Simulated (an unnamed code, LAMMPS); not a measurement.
**S in place of O at several sites of glassy 43SiO2-29B2O3-14K2O-14Al2O3 (mol %) (81 atoms)**

Aim: make S in place of O at several sites of glassy 43SiO2-29B2O3-14K2O-14Al2O3 (mol %) (81 atoms), relax each, and compare their energies.

Main program and level: unnamed code; Kohn-Sham DFT, r2SCAN, PAW (set soft_2), plane waves.

### Step 1. Set-up

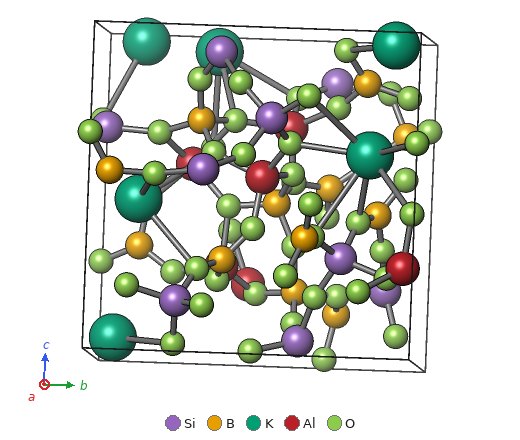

The cell as given, slightly off an axis (silicon purple, boron orange, potassium teal, aluminium red, oxygen green). Some periodic images of atoms are drawn too.

The cell holds 81 atoms: 9 Si, 12 B, 6 K, 6 Al and 48 O. Its edges and angles: a = 10.172 Å, b = 10.172 Å, c = 10.172 Å, α = 90.0°, β = 90.0°, γ = 90.0°. 81 atoms (9 Si, 12 B, 6 K, 6 Al, 48 O) placed at random at 2.31 g/cm³, melted at 3000 K for 20 ps at fixed volume with the Buckingham and Coulomb pair potential of Guillot and Sator (Geochim. Cosmochim. Acta 71, 1249 (2007)) with the boron terms of Wang et al. (J. Non-Cryst. Solids 498, 294 (2018)). Quenched from 3000 K to 300 K at 10 K/ps and fixed volume, held 10 ps at zero pressure.

Limits known from the start: The quench rate of 10 K/ps is orders of magnitude faster than experiment, which tends to freeze in extra defects. The network of bonds at the start is that of the classical potential that made the cell, and needn't be the one that DFT or experiment would give. Only the Γ point is sampled, in a cell whose shortest periodic width is 10 Å.

### Step 2. Single point at the start

A single point comes first, to see the forces before anything moves.

File input.yaml:

```yaml
crystal:
  lattice:
    - [10.17169, 0.0, 0.0]
    - [0.0, 10.17169, 0.0]
    - [0.0, 0.0, 10.17169]
  atoms:
    - { symbol: Si, position: [0.99286, 0.34855, 0.55955] }
    - { symbol: Si, position: [0.8252, 0.54344, 0.72978] }
    - { symbol: Si, position: [0.24648, 0.88011, 0.23377] }
    - { symbol: Si, position: [0.82065, 0.2697, 0.16148] }
    - { symbol: Si, position: [0.5241, 0.63258, 0.06219] }
    - { symbol: Si, position: [0.05678, 0.70112, 0.86783] }
    - { symbol: Si, position: [0.65643, 0.76223, 0.31353] }
    - { symbol: Si, position: [0.36922, 0.01857, 0.7009] }
    - { symbol: Si, position: [0.65348, 0.37381, 0.9326] }
    - { symbol: B, position: [0.43879, 0.85844, 0.45762] }
    - { symbol: B, position: [0.46553, 0.31062, 0.72862] }
    - { symbol: B, position: [0.11086, 0.69229, 0.5465] }
    - { symbol: B, position: [0.91663, 0.6627, 0.36214] }
    - { symbol: B, position: [0.2772, 0.60581, 0.22092] }
    - { symbol: B, position: [0.2068, 0.12135, 0.34854] }
    - { symbol: B, position: [0.09622, 0.92108, 0.71384] }
    - { symbol: B, position: [0.94874, 0.06098, 0.54865] }
    - { symbol: B, position: [0.45191, 0.81352, 0.85858] }
    - { symbol: B, position: [0.6021, 0.39556, 0.29971] }
    - { symbol: B, position: [0.32846, 0.5428, 0.4873] }
    - { symbol: B, position: [0.04878, 0.72286, 0.1647] }
    - { symbol: K, position: [0.65759, 0.13747, 0.47416] }
    - { symbol: K, position: [0.78961, 0.91374, 0.966] }
    - { symbol: K, position: [0.19819, 0.34426, 0.94833] }
    - { symbol: K, position: [0.7464, 0.84444, 0.6294] }
    - { symbol: K, position: [0.1062, 0.11506, 0.97515] }
    - { symbol: K, position: [0.52386, 0.06802, 0.05285] }
    - { symbol: Al, position: [0.26743, 0.27938, 0.60127] }
    - { symbol: Al, position: [0.30577, 0.57749, 0.72008] }
    - { symbol: Al, position: [0.31748, 0.38082, 0.29107] }
    - { symbol: Al, position: [0.58122, 0.50936, 0.5564] }
    - { symbol: Al, position: [0.88413, 0.96441, 0.28161] }
    - { symbol: Al, position: [0.04138, 0.44982, 0.24753] }
    - { symbol: O, position: [0.32581, 0.39642, 0.47398] }
    - { symbol: O, position: [0.97804, 0.61205, 0.24259] }
    - { symbol: O, position: [0.71666, 0.90667, 0.25706] }
    - { symbol: O, position: [0.89664, 0.46529, 0.61246] }
    - { symbol: O, position: [0.55021, 0.35622, 0.62777] }
    - { symbol: O, position: [0.21584, 0.1442, 0.48322] }
    - { symbol: O, position: [0.45632, 0.94321, 0.81798] }
    - { symbol: O, position: [0.33172, 0.60058, 0.35756] }
    - { symbol: O, position: [0.59605, 0.49324, 0.02395] }
    - { symbol: O, position: [0.40076, 0.18089, 0.68924] }
    - { symbol: O, position: [0.04747, 0.69158, 0.02677] }
    - { symbol: O, position: [0.60801, 0.48656, 0.39749] }
    - { symbol: O, position: [0.97667, 0.83576, 0.20321] }
    - { symbol: O, position: [0.98924, 0.99888, 0.66233] }
    - { symbol: O, position: [0.20436, 0.48194, 0.21443] }
    - { symbol: O, position: [0.37574, 0.60884, 0.1192] }
    - { symbol: O, position: [0.68999, 0.5963, 0.65976] }
    - { symbol: O, position: [0.95043, 0.3569, 0.14608] }
    - { symbol: O, position: [0.21592, 0.99634, 0.72739] }
    - { symbol: O, position: [0.20456, 0.58689, 0.55749] }
    - { symbol: O, position: [0.11998, 0.80189, 0.62698] }
    - { symbol: O, position: [0.78429, 0.68004, 0.37276] }
    - { symbol: O, position: [0.35789, 0.40805, 0.73536] }
    - { symbol: O, position: [0.16213, 0.58886, 0.81662] }
    - { symbol: O, position: [0.48056, 0.37731, 0.24329] }
    - { symbol: O, position: [0.93321, 0.19792, 0.5437] }
    - { symbol: O, position: [0.3556, 0.87242, 0.35271] }
    - { symbol: O, position: [0.42796, 0.94011, 0.56912] }
    - { symbol: O, position: [0.9136, 0.65961, 0.79802] }
    - { symbol: O, position: [0.16108, 0.00414, 0.29768] }
    - { symbol: O, position: [0.43181, 0.59311, 0.57443] }
    - { symbol: O, position: [0.71363, 0.32609, 0.26588] }
    - { symbol: O, position: [0.11367, 0.33191, 0.6558] }
    - { symbol: O, position: [0.59832, 0.68303, 0.19534] }
    - { symbol: O, position: [0.86411, 0.12158, 0.20254] }
    - { symbol: O, position: [0.03781, 0.3906, 0.4095] }
    - { symbol: O, position: [0.76798, 0.44114, 0.83724] }
    - { symbol: O, position: [0.56022, 0.80651, 0.43029] }
    - { symbol: O, position: [0.31249, 0.92134, 0.09511] }
    - { symbol: O, position: [0.53937, 0.30515, 0.85107] }
    - { symbol: O, position: [0.06984, 0.86464, 0.84445] }
    - { symbol: O, position: [0.00195, 0.68122, 0.464] }
    - { symbol: O, position: [0.24535, 0.22911, 0.27012] }
    - { symbol: O, position: [0.1859, 0.73, 0.2152] }
    - { symbol: O, position: [0.72377, 0.26186, 0.03371] }
    - { symbol: O, position: [0.903, 0.98726, 0.44839] }
    - { symbol: O, position: [0.37603, 0.72351, 0.7848] }
    - { symbol: O, position: [0.52997, 0.74926, 0.95538] }
kpoints:
  mp_grid: { grid: [1, 1, 1] }
hamiltonian:
  xc: r2scan
scf:
  occupations: { method: gaussian, width: 0.025 }
output:
  forces: true
```

The run is started by

```sh
$ dft run input.yaml --threads 4 --pin off --max-ram 8192MiB --backend cpu --events-out ev --progress --plain --runs-dir out
```

Numbers of over 12 decimals in the logs are rounded to 6 here.

Output:

```text
Engine: dft, x86_64-unknown-linux-gnu
Pseudopotentials: kind: paw
Pseudopotential: Si, paw, valence charge 4, recommended cutoff 500 eV (meta_gga), Si.paw
Pseudopotential: B, paw, valence charge 3, recommended cutoff 500 eV (meta_gga), B.paw
Pseudopotential: K, paw, valence charge 9, recommended cutoff 500 eV (meta_gga), K.paw
Pseudopotential: Al, paw, valence charge 3, recommended cutoff 500 eV (meta_gga), Al.paw
Pseudopotential: O, paw, valence charge 6, recommended cutoff 500 eV (meta_gga), O.paw
[... 6 lines on functional and potentials left out ...]
Crystal: 81 atoms, lattice volume = 1052.396 Å³
Basis set: ecut = 500 eV, 26745 PW (Γ), exchange–correlation on 300×300×300 points (64 copies of the dense FFT grid, shifted against one another)
Bands: 297, of which v1, the nominal top of the filled ones, is band 216 counted from 1 (215 counted from 0)
Symmetry: 1 space group operations
Space group: P1 (ITA 1), of the structure as read, at distance tolerance 1.0e-4 Å
k-points: 1
[... 16 lines on functional and potentials left out ...]
Initial density: superposition of atomic densities (neutral atoms: chi_scale 0, normalization atom), corrected by the library's trained network
Initial wavefunctions: pseudopotential atomic-orbital guess
Functional: x = r2scan, c = r2scan; τ floored in thin density (d = 2e-4 eV/Å³)
SCF iter   1: F=—  HF=-47506.546295 eV  |F-HF|=—  |Δ(HF+E_count)|=         —  Δρ=8.36e-3  dr2=7.36e-1  dr2_τ=6.76e0  ethr=1.77e-3  ⟨swp⟩=7.0  Hψ=1449  notcnv=0  defer=68
preconditioner: auto → Resta (q_TF=auto, 2.352 Å⁻¹)  ε∞=2.9  [insulator: Δε(μ)=3.633 eV  Ē_g=16.933 eV  σ=0.025 eV  W_gap=1.00  n_scr=250 (ndim 8)  ℏωp=23.5 eV  f_vac=0.144  D(μ)=0.00/eV (n_scr^D=0)  ε∞_Penn≈2.9]
SCF iter   2: F=—  HF=-47509.021432 eV  |F-HF|=—  |Δ(HF+E_count)|=    2.48e0  Δρ=4.96e-3  dr2=1.65e-1  dr2_τ=1.70e-2  ethr=1.70e-4  ⟨swp⟩=3.0  Hψ=562  notcnv=0  defer=76
SCF iter   3: F=—  HF=-47509.007051 eV  |F-HF|=—  |Δ(HF+E_count)|=   1.44e-2  Δρ=1.28e-3  dr2=1.71e-2  dr2_τ=2.59e-3  ethr=3.81e-5  ⟨swp⟩=2.0  Hψ=389  notcnv=0  defer=29
automatic band count: iteration 3 solves 250 bands in place of 297: the levels show a gap, and the empty bands left out lie too high to hold charge; the band table lists the bands solved (type scf.n_extra_bands for more)
SCF iter   4: F=—  HF=-47509.006178 eV  |F-HF|=—  |Δ(HF+E_count)|=   8.73e-4  Δρ=5.09e-4  dr2=2.31e-3  dr2_τ=3.88e-4  ethr=3.97e-6  ⟨swp⟩=2.0  Hψ=416  notcnv=0  defer=29
SCF iter   5: F=—  HF=-47509.006101 eV  |F-HF|=—  |Δ(HF+E_count)|=   7.66e-5  Δρ=1.67e-4  dr2=3.86e-4  dr2_τ=2.93e-5  ethr=5.35e-7  ⟨swp⟩=3.0  Hψ=388  notcnv=0  defer=29
SCF iter   6: F=—  HF=-47509.006329 eV  |F-HF|=—  |Δ(HF+E_count)|=   2.28e-4  Δρ=9.15e-5  dr2=9.65e-5  dr2_τ=9.75e-6  ethr=8.93e-8  ⟨swp⟩=2.0  Hψ=386  notcnv=0  defer=29
SCF iter   7: F=—  HF=-47509.004484 eV  |F-HF|=—  |Δ(HF+E_count)|=   1.85e-3  Δρ=2.81e-5  dr2=1.13e-5  dr2_τ=1.05e-6  ethr=2.23e-8  ⟨swp⟩=2.0  Hψ=454  notcnv=0  defer=29
SCF iter   8: F=—  HF=-47509.004497 eV  |F-HF|=—  |Δ(HF+E_count)|=   1.33e-5  Δρ=1.24e-5  dr2=1.96e-6  dr2_τ=1.51e-7  ethr=2.63e-9  ⟨swp⟩=3.0  Hψ=437  notcnv=0  defer=29
SCF iter   9: F=—  HF=-47509.004499 eV  |F-HF|=—  |Δ(HF+E_count)|=   2.05e-6  Δρ=5.80e-6  dr2=3.58e-7  dr2_τ=4.13e-8  ethr=4.55e-10  ⟨swp⟩=2.0  Hψ=424  notcnv=0  defer=29
SCF iter  10: F=-47509.004500 eV  HF=-47509.004499 eV  |F-HF|=5.85e-8  |Δ(HF+E_count)|=   3.02e-7  Δρ=2.36e-6  dr2=6.59e-8  dr2_τ=6.80e-9  ethr=2.31e-11  ⟨swp⟩=5.0  Hψ=877  notcnv=0
SCF 1 converged in 10 iterations: F = -47509.004500 eV  dr2 = 6.59e-8
  greatest PAW one-centre occupation: 0.989 electrons in one spin orbital (limit 2), on the K atom at site 23 (counted from 0), in its partial waves of l = 0
SCF converged after 10 iterations
Free energy (F): -47509.004500 eV
Harris-Foulkes:  -47509.004499 eV  (|F-HF|=5.85e-8)
Internal energy: -47509.004500 eV  (E = F + TS)
E sigma→0 (E₀):  -47509.004500 eV
Fermi energy:    5.381561 eV
--- Per-component energies (eV) ---
  E_band       = -2433.886405
  E_kinetic    = 11233.627721
  E_local      = -30460.320334  (includes V_loc(G=0)·N_el)
  E_nonlocal   = 2744.550232
  E_hartree    = 11502.824734
  E_xc         = -5401.312704
  E_vxc        = -7364.729693  (∫ρ·V_xc dr)
  E_paw        = -20923.863706  (= ΣΔE_a)
  E_vpaw       = -2056.228743  (= ΣTr[D̂ρ^β])
  E_aug_tail   = 0.051107  (compensation charges beyond the density's cutoff)
  E_vtau       = 463.534688  (kinetic-family band-sum trace: ∫τ·v_τ [+ j·A + Jᵃ·Aᵃ] dr)
  E_ewald      = -16200.581424
  E_core_change = -3.980124  (= ΣΔE_core)
  E_smearing   = -0.000000  (= −TS)
  E_closure    = -0.000000  (closes the sum)
  Σ components = -47509.004500   (vs F -47509.004500, Δ=0.00e0)
--- Forces (eV/Å), atoms counted from 1 ---
  atom   1  Si     0.50268460    -0.10108597    -2.47087905
  atom   2  Si    -1.96470969    -0.29137188    -0.56105355
  atom   3  Si     2.82521493     2.91867627    -1.29548446
  atom   4  Si    -0.67295820    -0.97019025     1.41849469
  atom   5  Si    -1.46127764    -0.91841611     2.54943725
  atom   6  Si     1.45018114    -0.25845751     0.11915763
  atom   7  Si     2.15689227     1.67387601    -1.08667483
  atom   8  Si    -0.58216796    -2.42779459    -1.63253242
  atom   9  Si     1.36644807     1.44513648    -0.25691922
  atom  10  B     -0.82499348     1.82342934    -1.23888872
  atom  11  B      2.58616752     3.80360224    -0.63873291
  atom  12  B      0.21531412     1.07858106     0.93521202
  atom  13  B      1.01743466    -0.04306897     0.17714396
  atom  14  B      2.18885926     0.68282409     1.85630800
[...]
atom  80  O      1.65417787     2.23341348     1.77546498
  atom  81  O      0.82557199     2.09647655    -0.65557605
  max |Σ_I F_I| component: 1.67e-4 eV/Å
```

The job ended after 24 s (4 threads of AMD EPYC 7R13 (Zen 3), shared host; peak memory 2.6 GiB).

In the SCF lines HF is the Harris–Foulkes energy and dr2 the Hartree energy of the density residual, in eV; the loop may stop once dr2 is under the threshold and the program's other checks hold. Hψ counts applications of the Hamiltonian.

The r.m.s. force at the start is 1.2 eV/Å.

### Step 3. Relaxation

With the cell held, the atoms are moved downhill towards a nearby minimum.

File input.yaml:

```yaml
crystal:
  lattice:
    - [10.17169, 0.0, 0.0]
    - [0.0, 10.17169, 0.0]
    - [0.0, 0.0, 10.17169]
  atoms:
    [... the 81 atom lines of step 2 ...]
kpoints:
  mp_grid: { grid: [1, 1, 1] }
hamiltonian:
  xc: r2scan
scf:
  occupations: { method: gaussian, width: 0.025 }
output:
  forces: true
relax:
  f_tol: 0.05
  max_steps: 120
```

Output:

```text
[...]
Crystal: 81 atoms, lattice volume = 1052.396 Å³
Basis set: ecut = 500 eV, 26745 PW (Γ), exchange–correlation on 300×300×300 points (64 copies of the dense FFT grid, shifted against one another)
Bands: 297, of which v1, the nominal top of the filled ones, is band 216 counted from 1 (215 counted from 0)
Symmetry: 1 space group operations
[...]
k-points: 1
[...]
SCF iter   1: F=—  HF=-47506.546293 eV  |F-HF|=—  |Δ(HF+E_count)|=         —  Δρ=8.36e-3  dr2=7.36e-1  dr2_τ=6.76e0  ethr=1.77e-3  ⟨swp⟩=7.0  Hψ=1449  notcnv=0  defer=68
[...]
SCF iter   7: F=-47509.004496 eV  HF=-47509.004484 eV  |F-HF|=1.17e-5  |Δ(HF+E_count)|=   3.43e-5  Δρ=2.82e-5  dr2=1.14e-5  dr2_τ=1.05e-6  ethr=1.45e-8  ⟨swp⟩=5.0  Hψ=853  notcnv=0
SCF 1 converged in 7 iterations: F = -47509.004496 eV  dr2 = 1.14e-5
[...]
relax step   1: F+E_penalty+E_count = -47509.00449553 eV  Δ(F+E_penalty+E_count) = +0.000e0 eV  max|allowed force component| = 4.790e0 eV/Å  Δτ_max = 0.0000 Å  (7 SCF iters, dr2 threshold 6.25e-5 eV, accepted)
[... from here on, the SCF cycles and remarks between the steps are left out ...]
relax step   2: F+E_penalty+E_count = -47513.14053319 eV  Δ(F+E_penalty+E_count) = -4.136e0 eV  max|allowed force component| = 2.710e0 eV/Å  Δτ_max = 0.1944 Å  (7 SCF iters, dr2 threshold 1.00e-4 eV, accepted)
relax step   3: F+E_penalty+E_count = -47515.56298473 eV  Δ(F+E_penalty+E_count) = -2.422e0 eV  max|allowed force component| = 8.122e-1 eV/Å  Δτ_max = 0.1948 Å  (7 SCF iters, dr2 threshold 1.00e-4 eV, accepted)
relax step   4: F+E_penalty+E_count = -47516.38216674 eV  Δ(F+E_penalty+E_count) = -8.192e-1 eV  max|allowed force component| = 4.596e-1 eV/Å  Δτ_max = 0.1949 Å  (7 SCF iters, dr2 threshold 5.93e-5 eV, accepted)
relax step   5: F+E_penalty+E_count = -47516.82471917 eV  Δ(F+E_penalty+E_count) = -4.426e-1 eV  max|allowed force component| = 6.287e-1 eV/Å  Δτ_max = 0.1959 Å  (7 SCF iters, dr2 threshold 1.90e-5 eV, accepted)
relax step   6: F+E_penalty+E_count = -47517.08723976 eV  Δ(F+E_penalty+E_count) = -2.625e-1 eV  max|allowed force component| = 3.468e-1 eV/Å  Δτ_max = 0.1922 Å  (7 SCF iters, dr2 threshold 1.00e-4 eV, accepted)
relax step   7: F+E_penalty+E_count = -47517.27181895 eV  Δ(F+E_penalty+E_count) = -1.846e-1 eV  max|allowed force component| = 3.237e-1 eV/Å  Δτ_max = 0.2000 Å  (7 SCF iters, dr2 threshold 3.66e-5 eV, accepted)
relax step   8: F+E_penalty+E_count = -47517.42380704 eV  Δ(F+E_penalty+E_count) = -1.520e-1 eV  max|allowed force component| = 3.424e-1 eV/Å  Δτ_max = 0.1950 Å  (7 SCF iters, dr2 threshold 3.19e-5 eV, accepted)
relax step   9: F+E_penalty+E_count = -47517.54073790 eV  Δ(F+E_penalty+E_count) = -1.169e-1 eV  max|allowed force component| = 4.430e-1 eV/Å  Δτ_max = 0.2000 Å  (7 SCF iters, dr2 threshold 1.00e-4 eV, accepted)
relax step  10: F+E_penalty+E_count = -47517.58352555 eV  Δ(F+E_penalty+E_count) = -4.279e-2 eV  max|allowed force component| = 2.986e-1 eV/Å  Δτ_max = 0.2000 Å  (7 SCF iters, dr2 threshold 1.00e-4 eV, accepted)
relax step  11: F+E_penalty+E_count = -47517.62944283 eV  Δ(F+E_penalty+E_count) = -4.592e-2 eV  max|allowed force component| = 2.297e-1 eV/Å  Δτ_max = 0.0690 Å  (6 SCF iters, dr2 threshold 4.05e-5 eV, accepted)
relax step  12: F+E_penalty+E_count = -47517.62611485 eV  Δ(F+E_penalty+E_count) = +3.328e-3 eV  max|allowed force component| = 2.884e-1 eV/Å  Δτ_max = 0.2000 Å  (7 SCF iters, dr2 threshold 2.40e-5 eV, rejected (line search))
relax step  13: F+E_penalty+E_count = -47517.66419140 eV  Δ(F+E_penalty+E_count) = -3.475e-2 eV  max|allowed force component| = 1.542e-1 eV/Å  Δτ_max = 0.0900 Å  (9 SCF iters, accepted)
relax step  14: F+E_penalty+E_count = -47517.68009609 eV  Δ(F+E_penalty+E_count) = -1.590e-2 eV  max|allowed force component| = 9.877e-2 eV/Å  Δτ_max = 0.1000 Å  (7 SCF iters, dr2 threshold 1.07e-5 eV, accepted)
relax step  15: F+E_penalty+E_count = -47517.68523983 eV  Δ(F+E_penalty+E_count) = -5.144e-3 eV  max|allowed force component| = 7.212e-2 eV/Å  Δτ_max = 0.0486 Å  (7 SCF iters, dr2 threshold 4.00e-6 eV, accepted)
relax step  16: F+E_penalty+E_count = -47517.68806511 eV  Δ(F+E_penalty+E_count) = -2.825e-3 eV  max|allowed force component| = 4.126e-2 eV/Å  Δτ_max = 0.0183 Å  (8 SCF iters, accepted)
[...]
SCF iter   2: F=-47517.688065 eV  HF=-47517.688065 eV  |F-HF|=6.45e-9  |Δ(HF+E_count)|=   6.30e-9  Δρ=3.95e-7  dr2=3.35e-9  dr2_τ=1.64e-10  ethr=2.01e-12  ⟨swp⟩=3.0  Hψ=680  notcnv=0
SCF 17 converged in 2 iterations: F = -47517.688065 eV  dr2 = 3.35e-9
SCF converged after 2 iterations
Free energy (F): -47517.688065 eV
[...]
Internal energy: -47517.688065 eV  (E = F + TS)
E sigma→0 (E₀):  -47517.688065 eV
Fermi energy:    5.429196 eV
[...]
Σ components = -47517.688065   (vs F -47517.688065, Δ=0.00e0)
--- Forces (eV/Å), atoms counted from 1 ---
  atom   1  Si     0.00994748    -0.00849399    -0.01557264
  atom   2  Si    -0.02244053    -0.00120026    -0.01249711
  atom   3  Si    -0.01045156     0.00912555     0.02331186
  atom   4  Si     0.02361564    -0.01109852     0.00629648
[...]
atom  81  O      0.00884775    -0.00978934     0.01262970
  max |Σ_I F_I| component: 1.90e-4 eV/Å
--- Relaxed structure (16 steps of the walk, 15 accepted, 0 SCFs on fresh bases) ---
  F+E_penalty+E_count = -47517.68806511 eV   max|allowed force component| = 4.126e-2 eV/Å
  atoms:
    - { symbol: Si, position: [0.996322, 0.332912, 0.560236] }
    - { symbol: Si, position: [0.814323, 0.523097, 0.735840] }
    - { symbol: Si, position: [0.264745, 0.885880, 0.226474] }
    - { symbol: Si, position: [0.818153, 0.263972, 0.165767] }
[...]
- { symbol: O, position: [0.528767, 0.773430, 0.964954] }
```

Wall time 4.9 min (4 threads); peak memory 2.6 GiB; 18 min of CPU time.

The relaxation converged after 16 steps, 8.68 eV below its start, with a largest force component of 0.041 eV/Å.

(Part 1 of 3 ends here.)

[Logs are printed without paths, hosts, clocks, repeated set-up lines and the standing remarks that a program may print on its own settings, such as how far it seeks lower states.]

[Hosts, paths, dates, database ids (printed as entryN), source tags and the programs' standing remarks are cut or masked in the printed files.]
